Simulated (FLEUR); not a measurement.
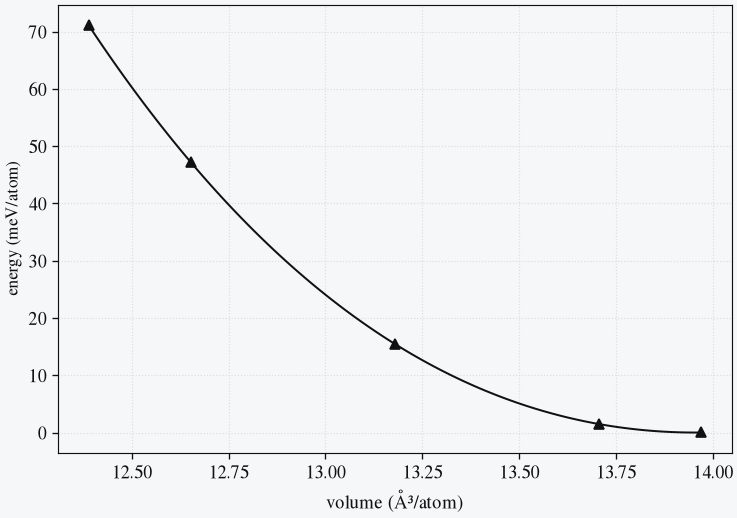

Plotted: energy against volume for LiRh, space group P-6m2 (No. 187).

Starting cell:
```cif
data_structure
_symmetry_space_group_name_H-M 'P 1'
_symmetry_Int_Tables_number 1
_cell_length_a 2.6523
_cell_length_b 2.6523
_cell_length_c 4.3266
_cell_angle_alpha 90.000
_cell_angle_beta 90.000
_cell_angle_gamma 120.000
_cell_volume 26.36
loop_
_atom_site_label
_atom_site_type_symbol
_atom_site_fract_x
_atom_site_fract_y
_atom_site_fract_z
_atom_site_occupancy
Rh1 Rh 0.66667 0.33333 0.00000 1
Li1 Li 0.00000 0.00000 0.50000 1
```

Computed with FLEUR MaX-R8.1 (later development tree): all-electron LAPW DFT, no spin polarisation; energies at scaled volumes of the given cell, shape and fractions fixed, counted from the fit's minimum, third-order Birch-Murnaghan fit. Level: BLYP.

| setting | value |
| --- | --- |
| k mesh | 11×11×6 |
| occupations | Fermi–Dirac |
| smearing width | 0.05 eV |
| potentials | all electron |
| program settings | basis FLAPW, kmax 4.36 1/bohr |

How stiff is the solid, and where is its volume at rest?

A third-order Birch–Murnaghan fit gives V0 = 13.96 Å³/atom, B0 = 102 GPa and B′ = 4.9.

Limits of the calculation: the fit and the printed pressures don't fully agree, or the minimum lies near the end of the range; shape and atomic fractions are frozen while scaling, which makes layered, chain and framework solids too stiff.

The computed values:

```tsv
volume (Å³/atom)	energy (meV/atom)
12.39	71.13
12.65	47.18
13.18	15.50
13.71	1.44
13.97	0.02
```
